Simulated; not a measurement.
# Si2O (triplet): B2PLYP, RPA-PBE over vertical spin and charge gaps, cc-pVTZ

Aim: run Si2O (triplet) with these functionals over vertical spin and charge gaps, and hold them against the top wave-function level at the same points.

Computed with an electronic-structure code, Gaussian basis. Level: cc-pVTZ, all electrons in the functionals, frozen cores in the correlation of double hybrids and RPA.

The runs, in order: B2PLYP, RPA-PBE, at charge 0, triplet; charge 0, singlet; charge 0, quintet; charge 1, doublet; charge 1, quartet.

10 further runs of the same task are left out: 4 for a known fault of the program, 6 set aside as unsound or not needed.

## Step 1: The system

The geometry is a PBE0/def2-TZVP stationary point (not a proven minimum).

3 atoms, charge 0, spin multiplicity 3.

Atoms are counted from 1 here; the program's logs count them from 0.

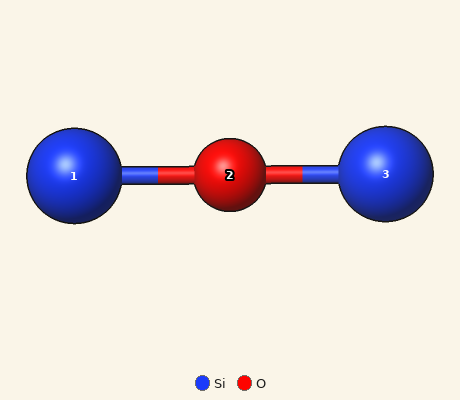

The structure; silicon blue, oxygen red; atoms are numbered from 1 in the order of the file.

Geometry (Å):

```xyz
3

Si    0.0000    0.0000    1.6381
O     0.0000    0.0000    0.0000
Si    0.0000    0.0000   -1.6381
```

No dispersion term is added.

The geometry shown and the zero of energy belong to the point charge 0, triplet. The yardstick, UCCSD(T), and other wave-function levels (R restricted, U unrestricted, valence and pair active spaces) come from earlier runs.

## Step 2: B2PLYP, charge 0, triplet

in.yaml reads:

```yaml
crystal:
  periodic: [false, false, false]
  atoms:
    - {symbol: Si, position_ang: [0.000000, 0.000000, 1.638100]}
    - {symbol: O, position_ang: [0.000000, 0.000000, 0.000000]}
    - {symbol: Si, position_ang: [0.000000, 0.000000, -1.638100]}
basis:
  gaussian: {orbitals: cc-pVTZ}
magnetization: {spin_polarized: true, initial_magnetization: 2}
hamiltonian: {xc: {name: B2PLYP}}
correlation: {electrons: outside_noble_gas}
```

The run is started by

```sh
dft run in.yaml --threads 2 --pin off --events-out ev --progress --plain --max-ram 15360MiB --backend cuda --devices 0, --max-vram 18GiB
```

The log of the run:

```text
Functional definition: B2PLYP
  name "B2PLYP"
  cite "Grimme, J. Chem. Phys. 124, 034108 (2006) doi:10.1063/1.2148954"
  cite "Becke, Phys. Rev. A 38, 3098 (1988) doi:10.1103/PhysRevA.38.3098"
  cite "Lee, Yang & Parr, Phys. Rev. B 37, 785 (1988) doi:10.1103/PhysRevB.37.785"
  parameter a = 0.53
  parameter c = 0.27
  exchange = (1 - a)*b88_x + a*exact_x
  correlation = (1 - c)*lyp_c + c*(mp2_os + mp2_ss)
599 factors; integrals over basis functions are off by at most 1.5e-3 eV
mean field evaluation 1: about -17786.4125 eV, gradient 3.3e1 eV
mean field evaluation 2: about -17786.5102 eV, gradient 3.3e1 eV
mean field evaluation 4: about -17790.1636 eV, gradient 2.8e0 eV
mean field evaluation 8: about -17790.2336 eV, gradient 3.7e-1 eV
mean field evaluation 16: about -17790.2373 eV, gradient 4.0e-4 eV
mean field evaluation 32: about -17790.4933 eV, gradient 2.7e-4 eV
mean field -17790.49329767 eV, -653.7885698600 hartree, gradient 5.2e-6 eV, S^2 2.021672; 5 other end points of the search recorded, 0 dependent functions left out
11 core orbitals not correlated: weight in the atoms' cores, before any rotation towards them, 1.000 or more for the frozen orbitals, at most 0.000 for the correlated occupied ones
reference -17790.49341923 eV, -653.7885743271 hartree; 8, 6 occupied and 79, 81 virtual orbitals, 599 factors
second order -13.06894973 eV of doubles, -0.00000000 eV of singles
Total energy: -17794.02203565 eV, -653.9182485890 hartree
```

Run time: 2.2 s. Hardware: 1 × H100 (card shared with other runs) with 2 threads of AMD EPYC 7R13, shared host; peak host memory 0.77 GiB.

From the report: ⟨S²⟩ of the determinant 2.022 (pure triplet: 2.00).

## Step 3: B2PLYP, charge 0, singlet

Edit in.yaml of step 2 so:

```diff
@@ -8,3 +8,3 @@
   gaussian: {orbitals: cc-pVTZ}
-magnetization: {spin_polarized: true, initial_magnetization: 2}
+magnetization: {spin_polarized: true, initial_magnetization: 0}
 hamiltonian: {xc: {name: B2PLYP}}
```

The run is started by

```sh
dft run in.yaml --threads 1 --pin off --events-out ev --progress --plain --max-ram 2560MiB --backend cpu
```

The log of the run:

```text
Functional definition: B2PLYP
  name "B2PLYP"
  cite "Grimme, J. Chem. Phys. 124, 034108 (2006) doi:10.1063/1.2148954"
  cite "Becke, Phys. Rev. A 38, 3098 (1988) doi:10.1103/PhysRevA.38.3098"
  cite "Lee, Yang & Parr, Phys. Rev. B 37, 785 (1988) doi:10.1103/PhysRevB.37.785"
  parameter a = 0.53
  parameter c = 0.27
  exchange = (1 - a)*b88_x + a*exact_x
  correlation = (1 - c)*lyp_c + c*(mp2_os + mp2_ss)
599 factors; integrals over basis functions are off by at most 1.5e-3 eV
mean field evaluation 1: about -17785.7448 eV, gradient 3.3e1 eV
mean field evaluation 2: about -17785.8369 eV, gradient 3.3e1 eV
mean field evaluation 4: about -17789.4096 eV, gradient 2.6e0 eV
mean field evaluation 8: about -17789.4444 eV, gradient 4.7e-2 eV
mean field evaluation 16: about -17789.4444 eV, gradient 7.1e-6 eV
mean field evaluation 32: about -17790.3752 eV, gradient 6.8e-1 eV
mean field evaluation 64: about -17790.1508 eV, gradient 3.1e0 eV
mean field evaluation 96: about -17789.4444 eV, gradient 4.4e-5 eV
mean field -17790.45631145 eV, -653.7872106415 hartree, gradient 6.1e-6 eV, S^2 1.020297; 9 other end points of the search recorded, 0 dependent functions left out
11 core orbitals not correlated: weight in the atoms' cores, before any rotation towards them, 1.000 or more for the frozen orbitals, at most 0.000 for the correlated occupied ones
reference -17790.45643342 eV, -653.7872151238 hartree; 7, 7 occupied and 80, 80 virtual orbitals, 599 factors
second order -12.97945180 eV of doubles, -0.00000000 eV of singles
Total energy: -17793.96088541 eV, -653.9160013589 hartree
```

Run time: 18 s. Hardware: 1 thread of AMD EPYC 7R13, shared host.

From the report: ⟨S²⟩ of the determinant 1.020 (pure singlet: 0.00). The determinant is far from a pure spin state, so its energy mixes those of several spin states (harmless only where they are near-degenerate, as at dissociation).

From charge 0, triplet: +0.061 eV.

## Step 4: B2PLYP, charge 0, quintet

Edit in.yaml of step 3 so:

```diff
@@ -8,3 +8,3 @@
   gaussian: {orbitals: cc-pVTZ}
-magnetization: {spin_polarized: true, initial_magnetization: 0}
+magnetization: {spin_polarized: true, initial_magnetization: 4}
 hamiltonian: {xc: {name: B2PLYP}}
```

The run is started by

```sh
dft run in.yaml --threads 2 --pin off --events-out ev --progress --plain --max-ram 15360MiB --backend cuda --devices 0, --max-vram 18GiB
```

The log of the run:

```text
Functional definition: B2PLYP
  name "B2PLYP"
  cite "Grimme, J. Chem. Phys. 124, 034108 (2006) doi:10.1063/1.2148954"
  cite "Becke, Phys. Rev. A 38, 3098 (1988) doi:10.1103/PhysRevA.38.3098"
  cite "Lee, Yang & Parr, Phys. Rev. B 37, 785 (1988) doi:10.1103/PhysRevB.37.785"
  parameter a = 0.53
  parameter c = 0.27
  exchange = (1 - a)*b88_x + a*exact_x
  correlation = (1 - c)*lyp_c + c*(mp2_os + mp2_ss)
599 factors; integrals over basis functions are off by at most 1.5e-3 eV
mean field evaluation 1: about -17783.0663 eV, gradient 2.9e1 eV
mean field evaluation 2: about -17783.1840 eV, gradient 2.9e1 eV
mean field evaluation 4: about -17786.2649 eV, gradient 3.2e0 eV
mean field evaluation 8: about -17786.3521 eV, gradient 2.4e-1 eV
mean field evaluation 16: about -17786.3537 eV, gradient 2.2e-4 eV
mean field evaluation 32: about -17787.0107 eV, gradient 3.8e-6 eV
mean field -17787.01071290 eV, -653.6605872303 hartree, gradient 3.8e-6 eV, S^2 6.011539; 2 other end points of the search recorded, 0 dependent functions left out
11 core orbitals not correlated: weight in the atoms' cores, before any rotation towards them, 1.000 or more for the frozen orbitals, at most 0.000 for the correlated occupied ones
reference -17787.01083833 eV, -653.6605918396 hartree; 9, 5 occupied and 78, 82 virtual orbitals, 599 factors
second order -11.86732667 eV of doubles, -0.00000000 eV of singles
Total energy: -17790.21501653 eV, -653.7783432166 hartree
```

Run time: 1.8 s. Hardware: 1 × H100 (card shared with other runs) with 2 threads of AMD EPYC 7R13, shared host; peak host memory 0.78 GiB.

From the report: ⟨S²⟩ of the determinant 6.012 (pure quintet: 6.00).

From charge 0, triplet: +3.807 eV.

## Step 5: B2PLYP, charge 1, doublet

Edit in.yaml of step 4 so:

```diff
@@ -8,3 +8,4 @@
   gaussian: {orbitals: cc-pVTZ}
-magnetization: {spin_polarized: true, initial_magnetization: 4}
+total_charge: 1
+magnetization: {spin_polarized: true, initial_magnetization: 1}
 hamiltonian: {xc: {name: B2PLYP}}
```

Same command.

The log of the run:

```text
Functional definition: B2PLYP
  name "B2PLYP"
  cite "Grimme, J. Chem. Phys. 124, 034108 (2006) doi:10.1063/1.2148954"
  cite "Becke, Phys. Rev. A 38, 3098 (1988) doi:10.1103/PhysRevA.38.3098"
  cite "Lee, Yang & Parr, Phys. Rev. B 37, 785 (1988) doi:10.1103/PhysRevB.37.785"
  parameter a = 0.53
  parameter c = 0.27
  exchange = (1 - a)*b88_x + a*exact_x
  correlation = (1 - c)*lyp_c + c*(mp2_os + mp2_ss)
599 factors; integrals over basis functions are off by at most 1.5e-3 eV
mean field evaluation 1: about -17769.5321 eV, gradient 6.6e1 eV
mean field evaluation 2: about -17769.6252 eV, gradient 6.6e1 eV
mean field evaluation 4: about -17783.6914 eV, gradient 1.1e1 eV
mean field evaluation 8: about -17784.2239 eV, gradient 2.4e-1 eV
mean field evaluation 16: about -17784.2250 eV, gradient 3.1e-4 eV
mean field evaluation 32: about -17783.9576 eV, gradient 1.7e0 eV
mean field -17784.22498849 eV, -653.5582137463 hartree, gradient 4.9e-6 eV, S^2 0.768408; 4 other end points of the search recorded, 0 dependent functions left out
11 core orbitals not correlated: weight in the atoms' cores, before any rotation towards them, 1.000 or more for the frozen orbitals, at most 0.000 for the correlated occupied ones
reference -17784.22511115 eV, -653.5582182541 hartree; 7, 6 occupied and 80, 81 virtual orbitals, 599 factors
second order -12.92934121 eV of doubles, -0.00000000 eV of singles
Total energy: -17787.71603328 eV, -653.6865072760 hartree
```

Wall time 2.6 s (1 × H100 (card shared with other runs) with 2 threads of AMD EPYC 7R13, shared host); peak host memory 0.77 GiB.

From the report: ⟨S²⟩ of the determinant 0.768 (pure doublet: 0.75).

From charge 0, triplet: +6.306 eV.

## Step 6: B2PLYP, charge 1, quartet

Edit in.yaml of step 5 so:

```diff
@@ -9,3 +9,3 @@
 total_charge: 1
-magnetization: {spin_polarized: true, initial_magnetization: 1}
+magnetization: {spin_polarized: true, initial_magnetization: 3}
 hamiltonian: {xc: {name: B2PLYP}}
```

Launched as before.

The log of the run:

```text
Functional definition: B2PLYP
  name "B2PLYP"
  cite "Grimme, J. Chem. Phys. 124, 034108 (2006) doi:10.1063/1.2148954"
  cite "Becke, Phys. Rev. A 38, 3098 (1988) doi:10.1103/PhysRevA.38.3098"
  cite "Lee, Yang & Parr, Phys. Rev. B 37, 785 (1988) doi:10.1103/PhysRevB.37.785"
  parameter a = 0.53
  parameter c = 0.27
  exchange = (1 - a)*b88_x + a*exact_x
  correlation = (1 - c)*lyp_c + c*(mp2_os + mp2_ss)
599 factors; integrals over basis functions are off by at most 1.5e-3 eV
mean field evaluation 1: about -17765.8988 eV, gradient 6.3e1 eV
mean field evaluation 2: about -17766.0392 eV, gradient 6.3e1 eV
mean field evaluation 4: about -17778.6378 eV, gradient 1.5e1 eV
mean field evaluation 8: about -17779.8169 eV, gradient 4.5e-1 eV
mean field evaluation 16: about -17779.8204 eV, gradient 7.8e-4 eV
mean field evaluation 32: about -17780.7257 eV, gradient 2.3e-6 eV
mean field evaluation 64: about -17780.3176 eV, gradient 1.4e0 eV
mean field evaluation 96: about -17744.8643 eV, gradient 2.3e1 eV
mean field evaluation 128: about -17777.1132 eV, gradient 2.0e-3 eV
mean field -17780.72572671 eV, -653.4296182478 hartree, gradient 3.0e-6 eV, S^2 3.757122; 9 other end points of the search recorded, 0 dependent functions left out
11 core orbitals not correlated: weight in the atoms' cores, before any rotation towards them, 1.000 or more for the frozen orbitals, at most 0.000 for the correlated occupied ones
reference -17780.72585216 eV, -653.4296228582 hartree; 8, 5 occupied and 79, 82 virtual orbitals, 599 factors
second order -12.06696837 eV of doubles, -0.00000000 eV of singles
Total energy: -17783.98393362 eV, -653.5493551434 hartree
```

Wall time 3.9 s (1 × H100 (card shared with other runs) with 2 threads of AMD EPYC 7R13, shared host); peak host memory 0.77 GiB.

From the report: ⟨S²⟩ of the determinant 3.757 (pure quartet: 3.75).

From charge 0, triplet: +10.038 eV.

[end of part 1 of 2]
